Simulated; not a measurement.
Consider Pt3F (slab).

Input

```
crystal:
  lattice:
    - [2.7531447025, 0.0, 0.0]
    - [0.0, 2.7531447025, 0.0]
    - [0.0, 0.0, 20.7717313221]
  atoms:
    - { symbol: Pt, position: [0.5, 0.5, 0.1925694078] }
    - { symbol: Pt, position: [0.0, 0.0, 0.2833832765] }
    - { symbol: Pt, position: [0.5, 0.5, 0.3741494246] }
    - { symbol: F, position: [1.0, 0.5, 0.494023881], spin: 1.0 }
basis:
  ecutwfc: 420
kpoints:
  mp_grid: { grid: [10, 10, 1] }
hamiltonian:
  xc: lda
  pseudopotentials: { kind: paw, paw: { folder: soft_1 } }
scf:
  occupations: { method: gaussian, width: 0.1 }
output:
  forces: true
  eigenvalues: true
  populations: true
  write_density: true
  write_potential: true
  elf: true
  volumetric_format: npy
magnetization:
  spin_polarized: true
efield:
  axis: 3
  dipole_correction: true
  ramp_width: 0.04
```

Launched as:

```sh
dft run input.yaml --threads 1 --pin off --max-ram 3072MiB --backend cpu --events-out ev --progress --plain --runs-dir out
```

A point of a scan over the structure, not its minimum; not relaxed (largest force 1.8 eV/Å); PAW files of the earlier set (soft_1); spin-polarised.

Method: DFT LDA, scalar-relativistic, plane waves, PAW.

### Predict the valence pseudo-density, electron localisation function and spin density between the atoms.

Pt–F (2.85 Å): the density is about 0.15 e/Å³ at the midpoint; the ELF is about 0.10 at the midpoint (no localised pair shows between them).
The spin density sits on F: +0.6 μB in one cell of 4 atoms, with smaller moments on other sites: Pt (up to +0.18 μB): with much of the spin spread outside that site. The cell of the calculation (4 atoms) carries 1.0 μB of net spin moment.

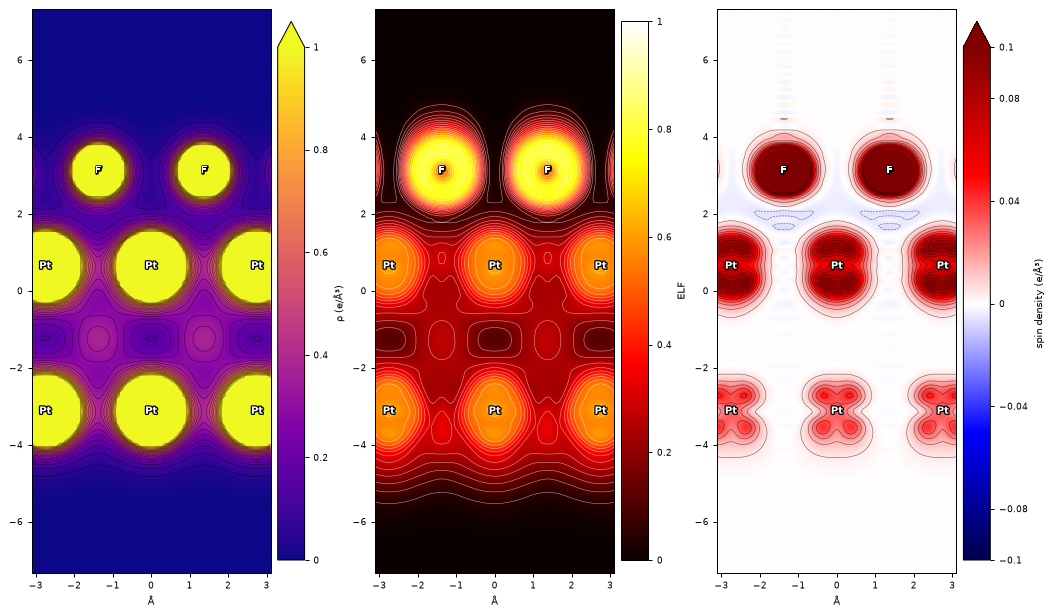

Computed valence pseudo-density, electron localisation function and spin density on the (010) plane of the calculation cell, a cut from vacuum to vacuum, in this order. 

Core electrons are frozen (PAW), and the valence fields are smoothed inside the atomic spheres.

The LDA single point behind this (4 atoms in its input) took 69 s of wall time on one thread of Intel Xeon 6975P-C (Granite Rapids), with a peak memory of 0.58 GiB. The host was shared with other jobs. The program was a development build.
